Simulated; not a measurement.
# Electron bands of WSe₂, by element

A single layer of WSe₂ with a hexagonal cell, 3.3 Å from its lowest to its highest nuclei, a = 3.314 Å in the plane. Computed with r²SCAN and spin–orbit coupling (a plane-wave cutoff of 500 eV and 12 × 12 × 1 k-points). The size of the dots shows how much of each state lies on each element, as shares of the weight projected on atoms.

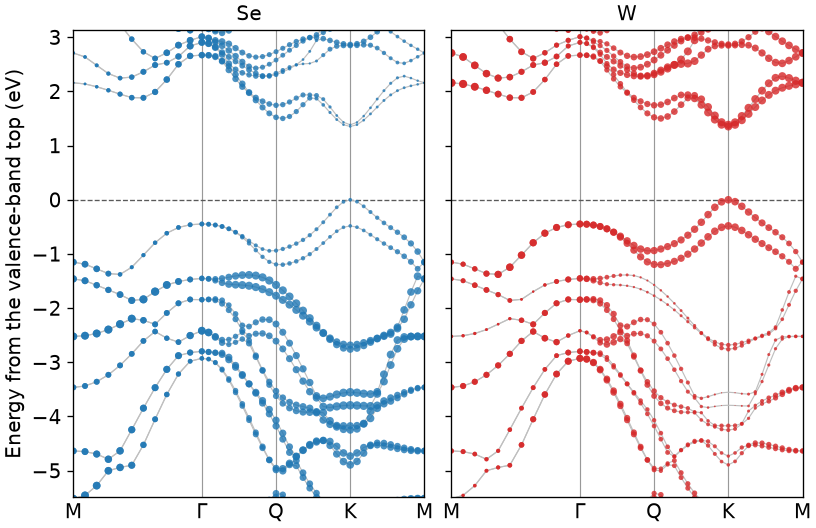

At the valence-band top, at K, 81 % of the weight lies on W and 19 % on Se. At the conduction-band bottom, at K, 91 % of the weight lies on W and 9 % on Se. Both band edges lie at K on this path. The gap is 1.35 eV and direct on this path, to within 0.01 eV.

Cost of the run (SCF and bands, r2SCAN, spin-orbit, WSe2, 3 atoms, k-mesh 12×12×1, cutoff 500 eV): 2.1 min of wall time on 4 threads of Intel Xeon at 2.50GHz (Skylake/Cascade Lake), shared host.
